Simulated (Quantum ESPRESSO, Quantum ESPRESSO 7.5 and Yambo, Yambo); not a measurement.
# How the form of the self-energy moves the gap of AgBr (Bromargyrite)

Aim: compare treatments of exchange, screening and correlation for the gap of AgBr (Bromargyrite).

Calculated with Quantum ESPRESSO 7.5 and Yambo 5.3.0; PBE and many-body steps on it, plane waves.

**1. The starting structure**

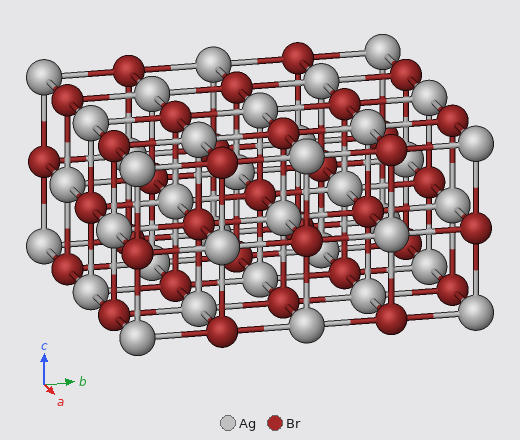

Start, viewed slightly off an axis; silver light grey, bromine red. 2×2×1 cells are drawn. This picture shows the conventional cell, with its axes. Some periodic images of atoms are drawn too.

Coordinates:

```cif
data_structure
_symmetry_space_group_name_H-M 'P 1'
_symmetry_Int_Tables_number 1
_cell_length_a 4.0832
_cell_length_b 4.0832
_cell_length_c 4.0832
_cell_angle_alpha 60.000
_cell_angle_beta 60.000
_cell_angle_gamma 60.000
_cell_volume 48.14
loop_
_atom_site_label
_atom_site_type_symbol
_atom_site_fract_x
_atom_site_fract_y
_atom_site_fract_z
_atom_site_occupancy
Ag1 Ag 0.00000 0.00000 0.00000 1
Br2 Br 0.50000 0.50000 0.50000 1
```

The cell and positions come from the Crystallography Open Database and are kept as given unless a step says otherwise.

**2. Empty states on the mesh, 4×4×4 mesh, 585 bands**

This step: Quantum ESPRESSO 7.5; DFT, PBE, plane waves, norm-conserving pseudopotentials.

The sums over transitions need many empty states on a uniform mesh; this step solves for them.

File pw.in:

```
&control
  calculation = 'nscf'
  prefix = 'x'
  outdir = 'o'
  pseudo_dir = 'pseudo'
/
&system
  ibrav = 0
  nat = 2
  ntyp = 2
  ecutwfc = 76.0
  nbnd = 585
  force_symmorphic = .true.
/
&electrons
  conv_thr = 1e-9
  electron_maxstep = 80
  diago_full_acc = .true.
  diago_thr_init = 5e-6
/
ATOMIC_SPECIES
  Ag 107.87 Ag.upf
  Br 79.904 Br.upf
CELL_PARAMETERS angstrom
  0.0000000000 2.8872500000 2.8872500000
  2.8872500000 -0.0000000000 2.8872500000
  2.8872500000 2.8872500000 0.0000000000
ATOMIC_POSITIONS crystal
  Ag 0.0000000000 0.0000000000 0.0000000000
  Br 0.5000000000 0.5000000000 0.5000000000
K_POINTS automatic
  4 4 4 0 0 0
```

Started as:

```sh
$ OMP_NUM_THREADS=1 mpirun -n 4 pw.x -nk 4 -in pw.in > pw.out
```

The log of the run:

```text
Program PWSCF v.7.5 starts

     This program is part of the open-source Quantum ESPRESSO suite
     for quantum simulation of materials; please cite
         "P. Giannozzi et al., J. Phys.:Condens. Matter 21 395502 (2009);
         "P. Giannozzi et al., J. Phys.:Condens. Matter 29 465901 (2017);
         "P. Giannozzi et al., J. Chem. Phys. 152 154105 (2020);
     in publications or presentations arising from this work. More details at

     Atomic positions and unit cell read from directory:
     o/x.save/

     Message from routine setup:
[...]
299.3454

          k =-0.3536-0.3536 0.3536 (  3648 PWs)   bands (ev):

[...]
66.0470  66.8333  67.2346  67.8987  68.3265  68.3265  70.0729  70.0729
     [... 62 further rows ...]
   296.5369 296.5369 296.6180 297.0219 297.0219 297.5971 297.9677 297.9677
   297.9772

          k = 0.3536 0.0000 0.0000 (  3615 PWs)   bands (ev):

     [... further k-points ...]

     highest occupied, lowest unoccupied level (ev):     9.3930   10.0695

     XML data file, pseudopotentials, collected wavefunctions

=------------------------------------------------------------------------------=
   JOB DONE.
=------------------------------------------------------------------------------=
```

Wall time 76 s (4 MPI ranks of Intel Xeon 6975P-C (Granite Rapids), shared host); peak memory 1.1 GiB.

This step gave:

* gap: 0.6765 eV
* k of the valence top: 0, 0, -0.5
* k of the conduction bottom: 0, 0, 0
* least direct gap: 2.544 eV
* k points computed: 8
* lowest point of the top converged band, above the valence top: 288.5842 eV

On this mesh the gap is 0.676 eV.

The density comes from a self-consistent run that is not shown.

**3. Conversion and set-up**

This step: Yambo 5.3.0; conversion and set-up on PBE, plane waves, norm-conserving pseudopotentials.

The states are converted to the many-body program's format and the q mesh is built.

Started as:

```sh
$ (cd o/x.save; p2y > p2y.log; mv SAVE ../..); yambo > setup.log
```

The log of the run:

```text
 Yambo, version 5.3.0

 [02] CORE Variables Setup
 =========================

  [02.01] Unit cells
  ==================

  Cell kind             :  FCC
  Atoms in the cell     :  Ag  Br
  number of Ag atoms    :  1
  number of Br atoms    :  1

  List of atomic masses
  Mass of Ag    :  107.8700
  Mass of Br    :  79.90400

  List of atomic coordinates    : [cc]
  Ag1       :  0.000000  0.000000  0.000000  order 1
  Br1       :  5.456112  5.456112  5.456112  order 2

  Alat factors          :  5.456112  5.456112  5.456112 [a.u.]
  Direct lattice volume :  324.8477 [a.u.]
[...]
==========================================

 IBZ Q-points                                      :   8
 BZ  Q-points                                      :   64

 K/Q-points units:
 rlu = crystal or reduced units; cc = cartesian coordinates; iku = interal k-units

 Q [1]          [rlu]:  0.000000  0.000000  0.000000
 Q [2]          [rlu]:  0.87369E-17  0.87369E-17  0.25000
 Q [3]          [rlu]: -0.17474E-16 -0.17474E-16 -0.50000
[...]
Q [7]          [rlu]:  0.55646E-16 -0.50000     -0.50000
 Q [8]          [rlu]:  0.250000 -0.500000 -0.250000

  [03.01] X indexes
  =================

   [03.01.01] Sigma indexes
   ========================

 [06] Game Over & Game summary
```

Hardware: 1 MPI rank.

**4. G0W0, Godby-Needs plasmon pole**

Now the one-shot GW correction: screening in the RPA, then the self-energy of the levels asked for.

This step: G0W0 on PBE, plane waves, norm-conserving pseudopotentials.

File gw2.in:

```
HF_and_locXC
gw0
dyson
ppa
em1d
rim_cut
RandQpts= 1000000
RandGvec= 1 RL
EXXRLvcs= 76 Ry
VXCRLvcs= 304 Ry
Chimod= "HARTREE"
% BndsRnXp
 1 | 249 |
%
NGsBlkXp= 17 Ry
% LongDrXp
 1 | 1 | 1 |
%
% GbndRnge
 1 | 249 |
%
DysSolver= "n"
ExtendOut
PPAPntXp= 27.21138 eV
% QPkrange
 3 | 3 | 17 | 20 |
 1 | 1 | 17 | 20 |
%
```

Started as:

```sh
$ OMP_NUM_THREADS=1 mpirun -n 4 yambo -F gw2.in -J gw2 -C gw2 > gw2.log
```

The log of the run:

```text
 Yambo, version 5.3.0

 [02] CORE Variables Setup
 =========================

  [... cell, symmetries and grids as in the set-up ...]

  [02.05] Energies & Occupations
  ==============================

  [X] === General ===
  [X] Electronic Temperature                        :  0.000000  0.000000 [eV K]
  [X] Bosonic    Temperature                        :  0.000000  0.000000 [eV K]
  [X] Finite Temperature mode                       : no
  [X] El. density                                   :  0.74786E+24 [cm-3]
  [X] Fermi Level                                   :  9.392987 [eV]

  [X] === Gaps and Widths ===
  [X] Conduction Band Min                           :  0.676466 [eV]
  [X] Valence Band Max                              :  0.000000 [eV]
  [X] Filled Bands                                  :  18
  [X] Empty Bands                                   :    19   585
  [X] Direct Gap                                    :  2.544364 [eV]
  [X] Direct Gap localized at k                     :  1
  [X] Indirect Gap                                  :  0.676466 [eV]
  [X] Indirect Gap between kpts                     :  3  1
  [X] Last valence band width                       :  2.238986 [eV]
  [X] 1st conduction band width                     :  4.251732 [eV]

 [03] Transferred momenta grid and indexing
 ==========================================

 IBZ Q-points                                      :   8
 BZ  Q-points                                      :   64

 K/Q-points units:
 rlu = crystal or reduced units; cc = cartesian coordinates; iku = interal k-units

 Q [1]          [rlu]:  0.000000  0.000000  0.000000
 Q [2]          [rlu]:  0.87369E-17  0.87369E-17  0.25000
 Q [3]          [rlu]: -0.17474E-16 -0.17474E-16 -0.50000
 Q [4]          [rlu]: -0.27823E-16  0.25000      0.25000
 Q [5]          [rlu]: -0.58773E-17  0.25000      0.50000
 Q [6]          [rlu]: -0.17474E-16  0.25000     -0.25000
 Q [7]          [rlu]:  0.55646E-16 -0.50000     -0.50000
 Q [8]          [rlu]:  0.250000 -0.500000 -0.250000

 [04] Coloumb potential Random Integration (RIM)
 ===============================================

  [04.01] RIM initialization
  ==========================

  * Diagonal components only detected *

  8 x (sBL volume)        :  0.095449 [a.u.]
  sBZ random points       :  1000000
  Points outside the sBZ  :   7987327
  RL volume               :  0.763589 [a.u.]
  Integrated volume       :  0.764801 [a.u.]

  [04.02] RIM integrals
  =====================

  Gamma point sphere radius             :  0.082897 [a.u.]
  Points outside the sphere             :   799513
  [Int_sBZ(q=0) 1/q^2]*(Vol_sBZ)^(-1/3) =:  7.764325
                                 should be <:  7.795600

  Summary of Coulomb integrals for non-metallic bands |Q|[au] RIM/Bare

  Q [1] 0.100000E-4 0.995988 * Q [2] 0.249326 1.066027
  Q [4] 0.287897 1.065367 * Q [6] 0.407147 1.027704
  Q [5] 0.477423 1.020621 * Q [3] 0.498652 1.018189
  Q [7] 0.575793 1.014680 * Q [8] 0.643756 1.011664

 [05] Dipoles
 ============

  [05.01] Setup: observables and procedures
  =========================================

 [06] Dynamic Dielectric Matrix (PPA)
 ====================================

 [WR./gw2//ndb.pp]---------------------------------------------------------------
  Brillouin Zone Q/K grids (IBZ/BZ)                :    8   64    8   64
  RL vectors                                       :   4477 [WF]
  Coulomb cutoff potential                         : none
  Electronic Temperature                           :  0.000000 [K]
  Bosonic    Temperature                           :  0.000000 [K]
  PPA    diel. fun.  energies                      : Perdew, Burke & Ernzerhof(X)+Perdew, Burke & Ernzerhof(C)
  wavefunctions                                    : Perdew, Burke & Ernzerhof(X)+Perdew, Burke & Ernzerhof(C)
  Global Gauge                                     : length
  X matrix size                                    :   411
  X band range                                     :    1  249
  X e/h energy range                               : -1.000000 -1.000000 [eV]
  X Time ordering                                  : R
  X Hxc Kernel                                     : HARTREE
  X Drude frequency                                :  0.000000  0.000000
  X poles                                          :  100.0000 [o/o]
  RL vectors in the sum                            :   4477
  [r,Vnl] included                                 : yes
  Field direction                                  :  0.577350E-5  0.577350E-5  0.577350E-5
  BZ energy Double Grid                            : no
  BZ energy DbGd points                            : 0
  BZ Q point size factor                           : -1.000000
  X Optical Averaged directions                    : none

 [07] Local Exchange-Correlation + Non-Local Fock
 ================================================

 [VXC] Plane waves :  29123
 [EXS] Plane waves :   3719

 QP @ state[ 1 ] K range:  1  1
 QP @ state[ 1 ] b range:  17  20
 QP @ state[ 2 ] K range:  3  3
 QP @ state[ 2 ] b range:  17  20

 [xc] Functional : Perdew, Burke & Ernzerhof(X)+Perdew, Burke & Ernzerhof(C)
 [xc] LIBXC used to calculate xc functional
  PP Number of Atomic Species                      :  2
  NLCC RL compoments                               :  29123
  PP Number of Atomic Species                      :  2
  NLCC RL compoments                               :  29123

 [xc] E_xc :  -26.50061 [Ha]
      E_xc :  -53.00121 [Ry]

  Local XC kind (lXC) : Perdew, Burke & Ernzerhof(X)+Perdew, Burke & Ernzerhof(C)
  Non-Local XC kind (nlXC) : Hartree-Fock

  Corrections @ K [1] :  [eV]
 <17|nlXC|17> = -19.81457 -0.33566E-17 <17|lXC|17> = -14.89958  0.000000
 <18|nlXC|18> = -19.81461  0.28043E-18 <18|lXC|18> = -14.89958  0.000000
 <19|nlXC|19> = -7.855291  0.17582E-17 <19|lXC|19> = -11.58100  0.000000
 <20|nlXC|20> = -6.470592  0.19237E-17 <20|lXC|20> = -11.58770  0.000000

  Corrections @ K [3] :  [eV]
 <17|nlXC|17> = -26.08885 -0.96392E-17 <17|lXC|17> = -20.90963  0.37763E-15
 <18|nlXC|18> = -26.08887 -0.30880E-17 <18|lXC|18> = -20.90963  0.000000
 <19|nlXC|19> = -5.381687 -0.87890E-18 <19|lXC|19> = -9.309768  0.18882E-15
 <20|nlXC|20> = -9.470414 -0.14922E-17 <20|lXC|20> = -14.51292  0.000000

 [08] Dyson equation: Newton solver
 ==================================

  [08.01] G0W0 (W PPA)
  ====================

  [  GW  ] Bands range     :    1  249
  [GW/PPA] G damping       :  0.100000 [eV]

  QP @ state[ 1 ] K range:  1  1
  QP @ state[ 1 ] b range:  17  20
  QP @ state[ 2 ] K range:  3  3
  QP @ state[ 2 ] b range:  17  20

   Sc/G bands                                       :    1  249
   Sc/G damping                                     :  0.100000 ev
   Sc bands terminator                              : no
   Sx RL components                                 :   3719

   QP @ state[ 1 ] K range                          :  1  1
   QP @ state[ 1 ] b range                          :  17  20
   QP @ state[ 2 ] K range                          :  3  3
   QP @ state[ 2 ] b range                          :  17  20
   GF energies kind                                 : Perdew, Burke & Ernzerhof(X)+Perdew, Burke & Ernzerhof(C)
   GF WF`s kind                                     : Perdew, Burke & Ernzerhof(X)+Perdew, Burke & Ernzerhof(C)
   Xs energies kind                                 : Perdew, Burke & Ernzerhof(X)+Perdew, Burke & Ernzerhof(C)
   Xs WF`s kind                                     : Perdew, Burke & Ernzerhof(X)+Perdew, Burke & Ernzerhof(C)

 [11] Game Over & Game summary
```

Hardware: 4 MPI ranks.

This step gave:

```
G0W0 gap on the points computed              : 2.105 eV
starting gap on the mesh                     : 0.6765 eV
k of the valence top                         : 0, 0, -0.5
k of the conduction bottom                   : 0, 0, 0
least direct G0W0 gap on the computed points : 4.469 eV
Z at the valence top                         : 0.8009
Z at the conduction bottom                   : 0.8276
```

The gap on the mesh goes from 0.68 eV to 2.10 eV, a correction of +1.43 eV.

(Continued in part 2 of 2.)

[Paths, hosts, dates, memory and timing lines, banners, echoed tables and standing remarks are left out of the program output.]

[Logs are printed without paths, hosts, clocks, repeated set-up lines and the standing remarks that a program may print on its own settings, such as how far it seeks lower states.]

[Runs of the session that timed out or met a known fault of the program may be left out.]

[Hosts, paths, dates, database ids (printed as entryN), source tags and the programs' standing remarks are cut or masked in the printed files.]
